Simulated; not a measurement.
Field-gradient calculation of LaHg2

System: LaHg2 (P-1, 3 atoms in the cell).
Method: DFT, PBEsol, PAW with the program's default frozen-core files, scalar-relativistic, no spin polarisation.

The structure derives from an entry of the Crystallography Open Database. It belongs to a series of runs on one base structure; here: equal xy, yz and zx shear strains of +1 %, PAW files. Figures and captions count atoms from 1; the log counts them from 0 in places.

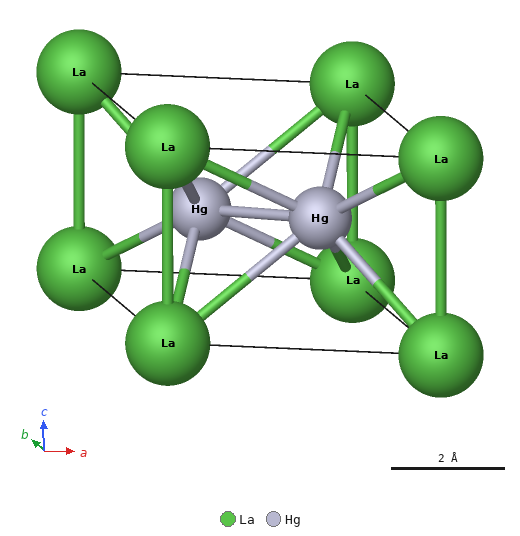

*The structure as given in the input (ball-and-stick view of the cell of the calculation, seen slightly off an axis). An atom can appear more than once, as a periodic image.*

### The input
```yaml
crystal:
  lattice:
    - [4.9600017309, 0.0248000086, 0.0248000086]
    - [-2.4585234279, 4.2830874974, 0.0090774332]
    - [0.01825, 0.01825, 3.65]
  atoms:
    - { symbol: La, position: [0.0, 0.0, 0.0] }
    - { symbol: Hg, position: [0.3333333333, 0.6666666667, 0.45] }
    - { symbol: Hg, position: [0.6666666667, 0.3333333333, 0.55] }
kpoints:
  mp_grid: { grid: [10, 10, 11] }
scf:
  occupations: { method: fermi_dirac, width: 0.03 }
hamiltonian:
  xc: pbesol
  pseudopotentials: { kind: paw }
output:
  forces: true
  stress: true
  eigenvalues: true
  efg: { contact_densities: true }
  write_density: true
  write_potential: true
  elf: true
  volumetric_format: npy
```

Run on 1 thread of Arm Neoverse N1, 24 GiB of memory available, shared host.

Run as:
```bash
dft run input.yaml --threads 1 --pin off --max-ram 4096MiB --backend cpu --events-out ev --progress --plain --runs-dir out
```

### Output
```
La, Hg: output.efg is read without spin–orbit coupling, which moves field gradients at and beside such atoms by some per cent and up to a factor of two; PAW files take it under magnetization.noncollinear and magnetization.spin_orbit
Engine: dft, aarch64-unknown-linux-gnu
Pseudopotentials: kind: paw
Pseudopotential: La, paw, valence charge 11, recommended cutoff 420 eV (normal), La.paw
Pseudopotential: Hg, paw, valence charge 20, recommended cutoff 420 eV (normal), Hg.paw
Functional definition: PBEsol
  exchange = pbesol_x
  correlation = pbesol_c
Crystal: 3 atoms, lattice volume = 77.760 Å³
Basis set: ecut = 420 eV, 1531 PW (Γ), exchange–correlation on 72×72×50 points (8 copies of the dense FFT grid, shifted against one another)
Bands: 31, of which v1, the nominal top of the filled ones, is band 26 counted from 1 (25 counted from 0)
Symmetry: 2 space group operations
Space group: P-1 (ITA 2), of the structure as read, at distance tolerance 4.3e-5 Å
k-points: 552 of 1100
Non-local potential: La, projectors of the file, l = 0: 3, l = 1: 2, l = 2: 2, l = 3: 3
Non-local potential: Hg, projectors of the file, l = 0: 3, l = 1: 2, l = 2: 2, l = 3: 1
PAW form: soft (Blöchl's): semilocal exchange-correlation on the pseudo side does not see the compensation charge
PAW frozen core: La, regenerated for the run's functional, and the local potential with it (the file was generated under x = pbe(κ = 0.804, μ = 0.2195149727645171), c = pbe(β = 0.06672455060314922))
PAW frozen core: Hg, regenerated for the run's functional, and the local potential with it (the file was generated under x = pbe(κ = 0.804, μ = 0.2195149727645171), c = pbe(β = 0.06672455060314922))
PAW one-centre angular grid: La, 590 points (default); XC on 64 Gauss nodes
PAW one-centre angular grid: Hg, 590 points (default); XC on 64 Gauss nodes
Initial density: superposition of atomic densities (neutral atoms: chi_scale 0, normalization atom), corrected by the library's trained network
Initial wavefunctions: pseudopotential atomic-orbital guess
Functional: x = pbesol(κ = 0.804, μ = 0.12345679012345678), c = pbesol(β = 0.046)
SCF iter   1: F=—  HF=-33499.008087 eV  |F-HF|=—  |Δ(HF+E_count)|=         —  Δρ=4.15e-3  dr2=1.89e-2  ethr=1.77e-3  ⟨swp⟩=4.8  Hψ=61261  notcnv=0
preconditioner: auto → Kerker (q_TF=auto, 2.543 Å⁻¹)  [metal: Δε(μ)=0.002 eV  Ē_g=9.435 eV  σ=0.030 eV  W_gap=0.02  n_scr=24 (ndim 8)  ℏωp=24.2 eV  f_vac=0.000  D(μ)=2.53/eV (n_scr^D=20)]
SCF iter   2: F=—  HF=-33499.004670 eV  |F-HF|=—  |Δ(HF+E_count)|=   3.42e-3  Δρ=2.28e-3  dr2=6.76e-3  ethr=3.70e-5  ⟨swp⟩=2.2  Hψ=37277  notcnv=0  defer=279
SCF iter   3: F=—  HF=-33499.002947 eV  |F-HF|=—  |Δ(HF+E_count)|=   1.72e-3  Δρ=3.34e-4  dr2=1.63e-4  ethr=1.33e-5  ⟨swp⟩=2.8  Hψ=25065  notcnv=0  defer=281
SCF iter   4: F=—  HF=-33499.002902 eV  |F-HF|=—  |Δ(HF+E_count)|=   4.55e-5  Δρ=1.51e-4  dr2=2.74e-5  ethr=3.20e-7  ⟨swp⟩=2.0  Hψ=28662  notcnv=0  defer=279
SCF iter   5: F=—  HF=-33499.002904 eV  |F-HF|=—  |Δ(HF+E_count)|=   1.72e-6  Δρ=3.43e-5  dr2=1.29e-6  ethr=5.37e-8  ⟨swp⟩=2.0  Hψ=27947  notcnv=0  defer=279
SCF iter   6: F=-33499.002904 eV  HF=-33499.002904 eV  |F-HF|=1.12e-9  |Δ(HF+E_count)|=   1.14e-7  Δρ=8.19e-6  dr2=5.45e-8  ethr=1.96e-10  ⟨swp⟩=11.2  Hψ=137976  notcnv=0
SCF 1 converged in 6 iterations: F = -33499.002904 eV  dr2 = 5.45e-8
  greatest PAW one-centre occupation: 1.000 electrons in one spin orbital (limit 2), on the Hg atom at site 2 (counted from 0), in its partial waves of l = 0
```

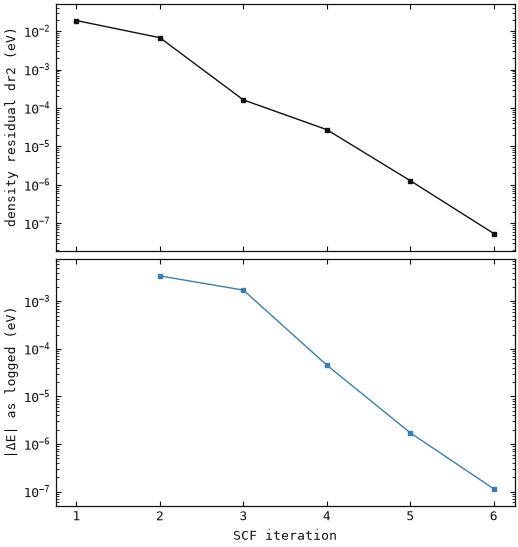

*Convergence of the self-consistent field: density residual dr2 and size of the energy change against the SCF iteration.*

The residual falls at every step.

```
SCF converged after 6 iterations
Free energy (F): -33499.002904 eV
Harris-Foulkes:  -33499.002904 eV  (|F-HF|=1.12e-9)
Internal energy: -33498.995224 eV  (E = F + TS)
E sigma→0 (E₀):  -33498.999064 eV
Entropy (-TS):   -0.007680 eV (-2.560 meV/atom)
Fermi energy:    14.594045 eV
--- Per-component energies (eV) ---
  E_band       = -814.752232
  E_kinetic    = 1400.302759
  E_local      = -6035.349893  (includes V_loc(G=0)·N_el)
  E_nonlocal   = 245.255139
  E_hartree    = 2598.805236
  E_xc         = -578.344942
  E_vxc        = -673.468965  (∫ρ·V_xc dr)
  E_paw        = -24927.657064  (= ΣΔE_a)
  E_vpaw       = -949.104629  (= ΣTr[D̂ρ^β])
  E_aug_tail   = 0.001776  (compensation charges beyond the density's cutoff)
  E_ewald      = -6202.835047
  E_core_change = 0.826812  (= ΣΔE_core)
  E_smearing   = -0.007680  (= −TS)
  E_closure    = 0.000000  (closes the sum)
  Σ components = -33499.002904   (vs F -33499.002904, Δ=0.00e0)
--- Forces (eV/Å), atoms counted from 1 ---
  atom   1  La     0.00000000     0.00000000     0.00000000
  atom   2  Hg    -0.02035366     0.00231357     0.28621963
  atom   3  Hg     0.02035366    -0.00231357    -0.28621963
  max |Σ_I F_I| component: 0.00e0 eV/Å
--- Stress (GPa, compression-positive) ---
       -0.194918      -0.272466      -0.122297
       -0.272466      -0.414947      -0.228347
       -0.122297      -0.228347      -1.630099
  P = ⅓ Tr σ = -0.7467 GPa (-7.467 kbar)
--- PAW observables at the nuclei: V_zz in 10²¹ V/m², potentials from the cell's mean, atoms counted from 1 ---
  atom   1  La V_zz =    +7.869703   η = 0.0480   by run symmetry: allowed
            electrostatic potential = -9879.947267 V   contact ρ = 2244031.238260 e/Å³
  atom   2  Hg V_zz =   +24.242708   η = 0.0297   by run symmetry: allowed
            electrostatic potential = -16795.307762 V   contact ρ = 14111821.451317 e/Å³
  atom   3  Hg V_zz =   +24.242708   η = 0.0297   by run symmetry: allowed
            electrostatic potential = -16795.307762 V   contact ρ = 14111821.451317 e/Å³
--- Band table (eV; the first three rows and the last of 552) ---
  k-point 0: bands = ["-100.8087", "-100.8050", "-49.2050", "-49.2019", "-49.1562", "-49.1510", "-49.1488", "-49.1471", "-18.4007", "-2.1203", "-2.1168", "-1.6657", "6.1480", "6.9454", "6.9570", "6.9961", "7.1131", "7.1173", "7.4355", "7.5981", "7.6345", "7.8629", "7.8766", "13.5804", "13.6225", "14.0923", "14.3942", "16.1024", "16.1050", "16.3057", "16.3839"]
  k-point 1: bands = ["-100.8087", "-100.8050", "-49.2050", "-49.2019", "-49.1564", "-49.1510", "-49.1488", "-49.1474", "-18.3936", "-2.1100", "-2.1066", "-1.7559", "6.2180", "6.9519", "6.9874", "7.0431", "7.0901", "7.0924", "7.4885", "7.5639", "7.5994", "7.8722", "7.8838", "13.7054", "13.7483", "14.1318", "14.5836", "16.0902", "16.0936", "16.2319", "16.3858"]
  k-point 2: bands = ["-100.8087", "-100.8050", "-49.2049", "-49.2018", "-49.1569", "-49.1510", "-49.1489", "-49.1479", "-18.3743", "-2.0825", "-2.0790", "-1.9875", "6.3754", "6.9251", "6.9440", "7.0347", "7.0555", "7.3580", "7.4842", "7.5195", "7.6345", "7.8840", "7.8924", "14.0554", "14.1027", "14.2187", "14.9850", "15.9188", "16.0418", "16.0446", "16.3908"]
  k-point 551: bands = ["-100.8073", "-100.8063", "-49.2051", "-49.1918", "-49.1669", "-49.1553", "-49.1503", "-49.1458", "-18.3080", "-2.6070", "-2.0688", "-2.0228", "6.5001", "6.5799", "6.5995", "6.9708", "7.1046", "7.4285", "7.7498", "8.0783", "8.1058", "8.2355", "9.7988", "11.6076", "13.0932", "13.8369", "14.4000", "16.1220", "16.2460", "16.3064", "16.3753"]
```

### File rho_z.tsv
```
# z_ang	rho[e/angstrom^3]
# format = dft-planar-average/11
# lattice	4.960001731	0.024800009	0.024800009
# lattice	-2.458523428	4.283087497	0.009077433
# lattice	0.018250000	0.018250000	3.650000000
# sites	3
# site	57	0.000000000	0.000000000	0.000000000
# site	80	0.022530791	2.871870835	1.656818292
# site	80	2.497197512	1.454266671	2.027059150
0.000000	3.185356e-1
0.146004	3.165683e-1
0.292007	3.114638e-1
0.438011	3.035048e-1
0.584015	2.954267e-1
0.730018	2.974175e-1
0.876022	3.390694e-1
1.022026	4.493035e-1
1.168029	6.374161e-1
1.314033	8.957081e-1
1.460036	1.183458e0
1.606040	1.432873e0
1.752044	1.576855e0
1.898047	1.576855e0
2.044051	1.432873e0
2.190055	1.183458e0
2.336058	8.957081e-1
2.482062	6.374161e-1
2.628066	4.493035e-1
2.774069	3.390694e-1
2.920073	2.974175e-1
3.066077	2.954267e-1
3.212080	3.035048e-1
3.358084	3.114638e-1
3.504088	3.165683e-1
```

### File v_z.tsv
```
# z_ang	v_es[eV]	v_tot[eV]
# format = dft-planar-average/11
# xc	pbesol
# density_cutoff_ev	1680
# datasets	La=:simpson_from_first_knot:soft:shift=-1232590	Hg=:simpson_from_first_knot:soft:shift=-1128775
# lattice	4.960001731	0.024800009	0.024800009
# lattice	-2.458523428	4.283087497	0.009077433
# lattice	0.018250000	0.018250000	3.650000000
# sites	3
# site	57	0.000000000	0.000000000	0.000000000
# site	80	0.022530791	2.871870835	1.656818292
# site	80	2.497197512	1.454266671	2.027059150
0.000000	8.776791e0	-8.559586e-1
0.146004	8.754528e0	-8.969581e-1
0.292007	8.816615e0	-8.729587e-1
0.438011	9.143289e0	-6.012981e-1
0.584015	9.741464e0	-1.137485e-1
0.730018	1.026067e1	2.125137e-1
0.876022	1.026261e1	-8.778753e-2
1.022026	9.570315e0	-1.207991e0
1.168029	8.266104e0	-3.047586e0
1.314033	6.701616e0	-5.205474e0
1.460036	5.279703e0	-7.197378e0
1.606040	4.264587e0	-8.665553e0
1.752044	3.750493e0	-9.428205e0
1.898047	3.750493e0	-9.428205e0
2.044051	4.264587e0	-8.665553e0
2.190055	5.279703e0	-7.197378e0
2.336058	6.701616e0	-5.205474e0
2.482062	8.266104e0	-3.047586e0
2.628066	9.570315e0	-1.207991e0
2.774069	1.026261e1	-8.778753e-2
2.920073	1.026067e1	2.125137e-1
3.066077	9.741464e0	-1.137485e-1
3.212080	9.143289e0	-6.012981e-1
3.358084	8.816615e0	-8.729587e-1
3.504088	8.754528e0	-8.969581e-1
```

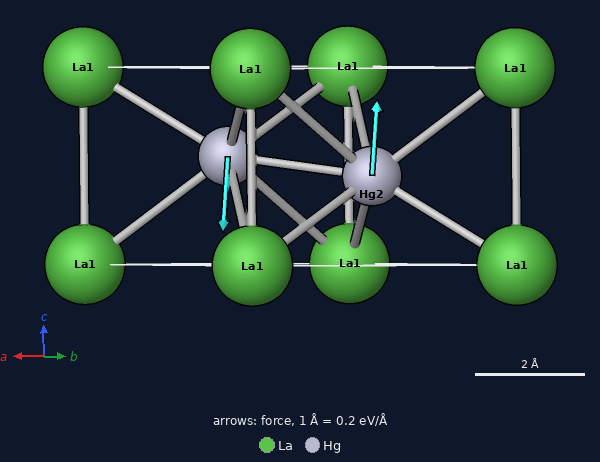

*Forces on the atoms as teal arrows (ball-and-stick view of the cell of the calculation, seen at an oblique angle; atoms are numbered from 1 in the order of the input).*

The largest act on Hg2, Hg3 (0.29 eV/Å). The geometry is not a stationary point of this energy.

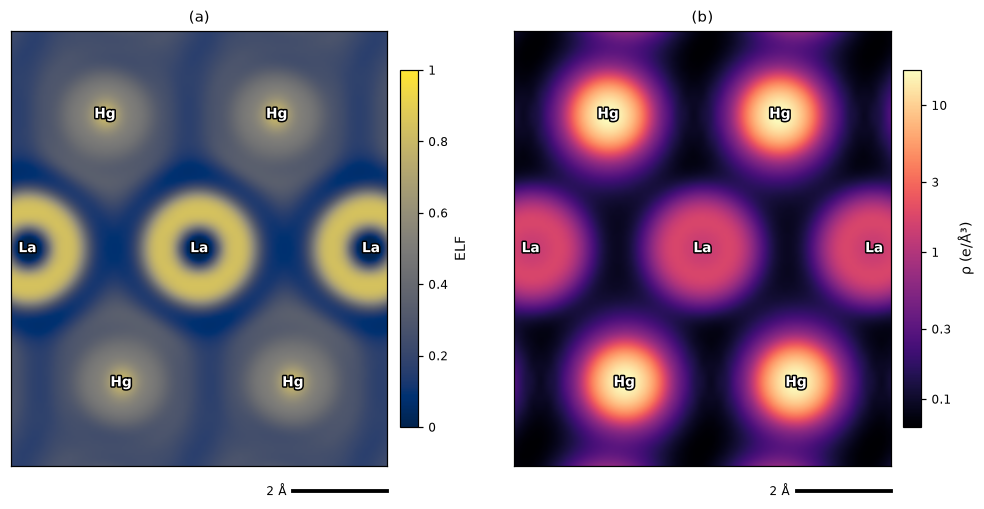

*(a) electron localisation function; (b) valence electron density on the (011) plane of the conventional cell.*

The section cuts through La and Hg sites. La–Hg (3.30 Å): ρ at the midpoint is about 0.16 e/Å³; the ELF is about 0.15 at the midpoint; no shared electron pair. La–La (3.65 Å): ρ at the midpoint is about 0.09 e/Å³; the ELF is about 0.10 at the midpoint; no localised pair between them. La–Hg (3.48 Å): ρ is about 0.12 e/Å³ halfway; the ELF is about 0.15 at the midpoint (no localised pair between them). Away from the nuclei the density in this plane falls to 0.06 e/Å³ at its lowest. The strong features right at La and Hg lie inside the PAW spheres (semicore, d or f shells) and say nothing about bonding. In a PAW calculation such maps are meaningful between the atoms, not at the nuclei.

### Key numbers

| quantity | value |
| --- | --- |
| outcome | converged |
| space group (tolerance 0.01 Å) | P-1 (2) |
| electrons treated | 51 |
| free energy | −33499.0029 eV |
| Fermi energy | 14.594 eV |
| pressure | −0.75 GPa |
| field gradient V_zz (10²¹ V/m²) | La 7.87, Hg 24.24, Hg 24.24 |
| largest force (length of the vector) | 0.287 eV/Å |
| wall time | 2.7 min |
| peak memory | 1.1 GiB |

### Remarks

The program warns: the field gradients leave out spin–orbit coupling. Spin–orbit coupling is left out, which matters for Hg.
